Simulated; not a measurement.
A series of runs on GaP (F-43m).

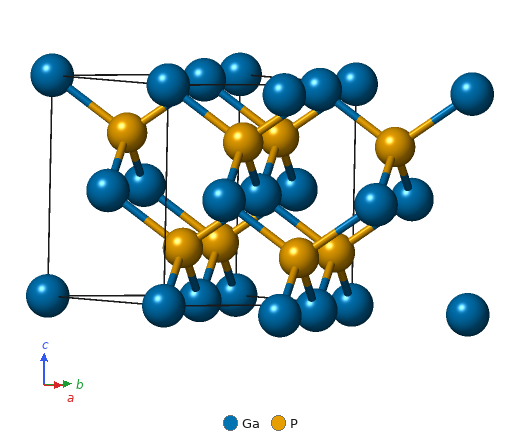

The structure (gallium blue, phosphorus orange). Bonds to atoms that aren't drawn are left out. 2×1×1 conventional cells are drawn. Some periodic images of atoms are drawn too.

```xyz
2
Lattice="0.0000 2.7252 2.7252 2.7252 0.0000 2.7252 2.7252 2.7252 0.0000" Properties=species:S:1:pos:R:3 pbc="T T T"
Ga    0.0000    0.0000    0.0000
P     1.3626    1.3626    1.3626
```

The cell and positions come from the Crystallography Open Database and are kept as given unless a step says otherwise.

G0W0 on PBE, 8×8×8 mesh, hard PAW files, bands and screening cutoff raised together. Program: an electronic-structure code.

| run | 1000 / bands | G0W0 gap (eV) |
| --- | --- | --- |
| 1102 bands, 520 eV | 0.9074 | 2.244 |
| 693 bands, 380 eV | 1.443 | 2.233 |
| 181 bands, 150 eV | 5.525 | 2.162 |

Q: Fit the values against 1000 / bands by a straight line and predict the withheld run, 376 bands, 250 eV (1000 / bands = 2.66). How good is the prediction?

Least squares: the means are x = 2.625 and y = 2.213 eV; Σ(x − x̄)(y − ȳ) = -0.2247 and Σ(x − x̄)² = 12.76, so the slope is -0.01762.

G0W0: 2.260 −0.01762 x eV, with an r.m.s. residual of 0.001 eV. It predicts 2.213 eV; the run gave 2.212 eV, a miss of −0.001 eV, 1 % of the range of the series. The prediction is good.

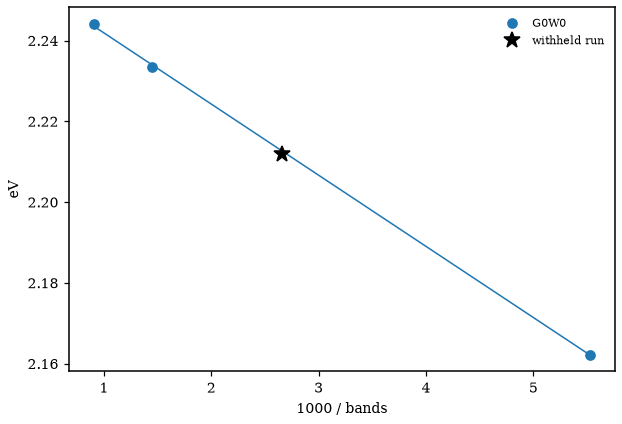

The fit and the withheld run.

The intercept estimates the gap at the basis limit on this mesh; the two highest rungs alone give 2.262 eV.

Limits: not at the basis limit; no spin-orbit coupling.

Wall times in the study that this comes from, which may hold more runs than are used here (G0W0, PBE, GaP, 2 atoms, k-mesh 8×8×8, cutoff 1020 eV, contour deformation), all on 1 × NVIDIA H100 80GB HBM3 (shared by up to 6 runs) with 3 threads of AMD EPYC 7R13 (Zen 3), shared host:

| empty bands | screening cutoff | wall time |
| --- | --- | --- |
| 168 | 150 eV | 72 s |
| 363 | 250 eV | 2.2 min |
| 680 | 380 eV | 5.6 min |
| 1089 | 520 eV | 12 min |

[Paths, hosts, dates, memory and timing lines, banners, echoed tables and standing remarks are left out of the program output.]

[Logs are printed without paths, hosts, clocks, repeated set-up lines and the standing remarks that a program may print on its own settings, such as how far it seeks lower states.]

[Runs of the session that timed out or met a known fault of the program may be left out.]

[Cells called generated may have been cut or substituted from an entry of the Crystallography Open Database or the Materials Project.]

[Hosts, paths, dates, database ids (printed as entryN), source tags and the programs' standing remarks are cut or masked in the printed files.]
